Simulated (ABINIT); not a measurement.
# Ba: phonon dispersion

Barium (Ba), cubic, space group Im3̄m (No. 229), a = 4.769 Å. The plot shows phonons computed with LDA in ABINIT from force constants that density-functional perturbation theory gave on 4 × 4 × 4 wavevectors (a plane-wave cutoff of 585 eV and 8 × 8 × 8 k-points), at the computed lattice constants. The density of states is smoothed a little.

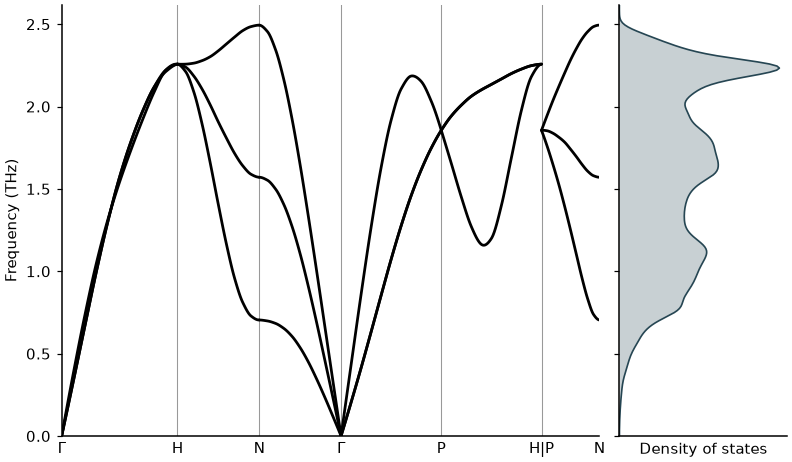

## Questions

1. Which of the acoustic branches coincide along a line from Γ?
2. What is the highest frequency on the path, in THz and in meV?
3. How many atoms does the primitive cell hold, judging by the number of branches?
4. What do the slopes of the acoustic branches at Γ tell?

## Answers

1. Along Γ–P, for example, the two lowest branches coincide: they are the transverse acoustic pair, which reaches 1.86 THz at P.
2. 2.49 THz, which is 10.3 meV.
3. One: there are 3 branches, three for each atom.
4. The slopes of the acoustic branches next to Γ give speeds of sound towards H of 1.6 km/s for the two transverse waves and 1.8 km/s for the longitudinal one.

Measured cost of this study's runs, whether or not they are used above (ABINIT, LDA, Ba, 1 atom, k-mesh 8×8×8, cutoff 21.5 Ha), on shared hosts:

| run | q-mesh | hardware | wall time |
| --- | --- | --- | --- |
| single point | – | 4 MPI ranks of Intel Xeon Platinum 8559C (Emerald Rapids) | 5.9 s |
| phonons by linear response | 4×4×4 | 4 MPI ranks of Intel Xeon Platinum 8559C (Emerald Rapids) | 11 min |
| phonon dispersion | 4×4×4 | 1 thread of Intel Xeon Platinum 8559C (Emerald Rapids) | 0.88 s |

Each time is that of one step. Some steps read the files of earlier runs, which need not all be listed here.
